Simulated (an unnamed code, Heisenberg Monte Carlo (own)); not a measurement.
**From J_ij to an ordering temperature, by hand: RbMnF3**

Given the computed couplings of RbMnF3, work out by hand what they imply, and check the program's own numbers.

Calculated with the unnamed code; LDA with U = 4 eV on Mn d; plane-wave spin-polarised DFT, collinear, default PAW files, exchange couplings from one run's states.

The experiments to compare with:

“Incipient geometric lattice instability of cubic fluoroperovskites” (2021, arxiv:2110.13026) quotes from earlier work for RbMnF3, cubic perovskite (literature value for the cubic antiferromagnet): ordering temperature (Neel temperature) 83.5 K.

In doubt: couplings from runs with rigid moments are approximate, which bears on exchange couplings and what follows from them.

**1. The structure**

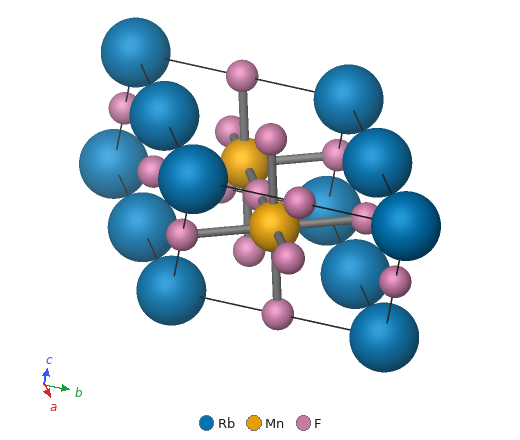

Start, viewed slightly off an axis; rubidium blue, manganese orange, fluorine pink. Some periodic images of atoms are drawn too.

**2. Given**

Contents of input.yaml:

```yaml
crystal:
  lattice:
    - [8.46494428, 0.0, 0.0]
    - [4.23247214, 4.23247214, 0.0]
    - [4.23247214, 0.0, 4.23247214]
  atoms:
    - { symbol: Rb, position: [0.0, 0.0, 0.0] }
    - { symbol: Rb, position: [0.5, 0.0, 0.0] }
    - { symbol: Mn, position: [0.75, 0.5, 0.5], spin: 4.2 }
    - { symbol: Mn, position: [0.25, 0.5, 0.5], spin: -4.2 }
    - { symbol: F, position: [0.0, 0.0, 0.5] }
    - { symbol: F, position: [0.5, 0.0, 0.5] }
    - { symbol: F, position: [0.0, 0.5, 0.0] }
    - { symbol: F, position: [0.5, 0.5, 0.0] }
    - { symbol: F, position: [0.5, 0.5, 0.5] }
    - { symbol: F, position: [0.0, 0.5, 0.5] }
magnetization:
  spin_polarized: true
kpoints:
  mp_grid: { grid: [3, 6, 6] }
  band_path:
    path:
      - [0.0, 0.0, 0.0]
      - [0.0, 0.5, 0.0]
      - [0.25, 0.625, 0.25]
      - [0.75, 0.75, 0.375]
      - [0.0, 0.0, 0.0]
      - [0.5, 0.5, 0.5]
      - [0.5, 0.75, 0.25]
    npoints: 11
hamiltonian:
  xc: lda
  hubbard:
    sites: [{ species: Mn, l: d, u_eff: 4.0, starting_ns: occupation_matrices }]
    projectors: ortho-atomic
scf:
  occupations: { method: fermi_dirac, width: 0.1 }
  lower_state_search: "off"
output:
  write_bands: true
  eigenstates:
    nscf_kmesh: { grid: [4, 8, 8] }
    top_band: c67
    exchange_couplings: { magnetic: [{ species: Mn }] }
checkpoint:
  read: ground.run
```

Started as:

```sh
$ dft run input.yaml --threads 4 --pin off --max-ram 8192MiB --backend cpu --events-out ev --progress --plain --runs-dir out
```

Numbers of over 12 decimals in the logs are rounded to 6 here.

The program printed:

```text
[...]
k-point 1 ↑: bands = [... 41 lower, 3.5107, 3.5107, 4.8169, 4.8278, 9.4054, 10.6922, 10.6922, 10.7028, ... 11 higher]
  k-point 2 ↑: bands = [... 41 lower, 3.6500, 3.6500, 4.6457, 4.8185, 10.3887, 10.7205, 10.7292, 10.7292, ... 11 higher]
  k-point 9 ↓: bands = [... 41 lower, 3.5792, 3.6106, 4.7957, 4.8827, 10.7006, 10.7178, 10.7179, 10.9079, ... 11 higher]
Occupation matrices written to <dir>
[key lines of the parts left out:]
SCF converged after 10 iterations
Magnetization: 0.0000 μB (45.0000 up, 45.0000 down)
Free energy (F): -18793.176967 eV
Fermi energy:    7.146966 eV
```

Run time: 3.2 min. Hardware: 4 threads of Arm Neoverse V1, shared host; peak memory 1.8 GiB; 13 min of CPU time.

This run about the antiferromagnetic state, at constrained moments, gave the couplings below. The convention is E = −Σ J_ij e_i·e_j over ordered pairs of unit vectors, so every pair counts twice and J > 0 favours parallel moments. The Mn atoms that carry the moments see the same couplings, so one of them stands for all; s is +1 for neighbours whose moment is parallel in this state and −1 for opposed ones.

```tsv
distance (Å)	neighbours z	s	J (meV)
4.23	6	-1	-2.46
5.99	12	+1	-0.0359
```

Shells beyond 5.99 Å are left out: from this cut on the running sum stays, over the next shells, within 2.5 % of the sum out to 10.4 Å, so closeness to the program's value is partly built in; the exercise shows the formula.

**3. Mean-field temperature**

Replace the neighbours of one spin by their thermal mean, ⟨e_j⟩ = s_j m ẑ. Since each pair enters the energy twice, the spin feels E = −h e_z with h = 2 J₀ m and J₀ = Σ z s J. A classical unit vector in this field has m = L(h/k_BT), and the Langevin function starts as L(x) ≈ x/3. A solution with m ≠ 0 first appears where 2 J₀/(3 k_BT) = 1.

| distance (Å) | z × s × J | term (meV) | running J₀ (meV) | 2 J₀/3k_B (K) |
| --- | --- | --- | --- | --- |
| 4.23 | 6 × (-1) × (-2.46) | 14.8 | 14.8 | 114 |
| 5.99 | 12 × (+1) × (-0.0359) | -0.431 | 14.3 | 111 |

With k_B = 0.08617 meV/K: T = 2 × 14.33 / (3 × 0.08617) = 111 K. The program, summing all shells, gives 111 K.

**4. Energies of other orders**

The energy of a collinear order is −Σ z s J a spin, with the signs s of that order. Summed by program over every pair out to 10.4 Å, against the free energies of self-consistent runs at a smearing of 0.1 eV (meV a magnetic atom, above «antiferro q=(1/2,1/2,1/2) +−»; q in fractions of the reciprocal vectors of the smallest cell):

| typed order | from the couplings | self-consistent | largest moment (μB) |
| --- | --- | --- | --- |
| antiferro q=(0,1/2,1/2) +− | 9.30 | 9.21 | 4.20 |
| antiferro q=(0,0,1/2) +− | 19.1 | 19.3 | 4.21 |
| ferro + | 29.6 | 30.5 | 4.22 |

**5. Results**

| Quantity | Value |
| --- | --- |
| J₀ from the table | 14.3 meV |
| mean-field temperature by hand | 111 K |
| mean-field temperature of the program | 111 K |

What this shows: The table gives J₀ = 14.3 meV and a mean-field temperature of 111 K, 0.45 % from the program's value. Summed by distance, the neighbours at 4.23 Å support the order most, with 14.8 meV. The couplings miss the energies of the other orders by up to 3 %; leaving out the last 1 Å of pairs moves the sums by under 0.01 meV. Fluctuations lower the estimate: 72.6 K by Tyablikov, 75.7 K by Monte Carlo (own code), smoothed heat-capacity peak and 82.6 K by its susceptibility peak, against 111 K in mean field.

Caveats: The temperatures are classical; the common factor (S+1)/S = 1.4 would raise each of them, so which level comes nearest to experiment can rest on a cancellation. On simple test lattices, Monte Carlo cells of this size put the heat-capacity peak about 5 % under the transition. In sibling runs with other settings (the kind of rotation and the functional; 5 of 5 at rigid moments) the mean-field temperature, where this order stays the lowest by its couplings, runs from 121 to 143 K. This exercise is set only for crystals whose listed pairs give the program's mean-field value within 4 %, so that agreement is no test of the method. Temperatures are for classical spins of fixed length. The cell is a computed entry of a database, at its computed volume; whether it is the phase that this substance takes at low temperature was not checked, so the results belong to this structure alone. The program's own search for lower states was off in the run that this rests on.

Calculation against experiment:

```
                quantity  measured  mean field, by hand     Tyablikov  Monte Carlo (own code), smoothed heat-capacity peak  its susceptibility peak
ordering temperature (K)      83.5        111 (+32.8 %)  73 (-13.1 %)                                          76 (-9.3 %)              83 (-1.0 %)
```

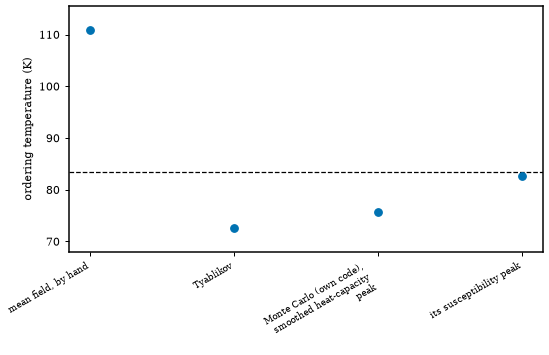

The ordering temperature by level; the dashed line is the measured value.

Measured values from arxiv:2110.13026 (2021).

How well it matches: For the ordering temperature, of the levels listed nearest comes its susceptibility peak (-1.0 %) and farthest mean field, by hand (+32.8 %). No cell relaxation is part of this session.

[Logs and program files are shortened in this print: banners, set-up blocks, solver, clock and traceback lines can be left out without a mark of their own.]

[Logs are printed without paths, hosts, clocks, repeated set-up lines and the standing remarks that a program may print on its own settings, such as how far it seeks lower states.]

[Hosts, paths, dates, database ids (printed as entryN), source tags and the programs' standing remarks are cut or masked in the printed files.]

[Where a cell is said to come from a database of computed structures, the database is the Materials Project.]
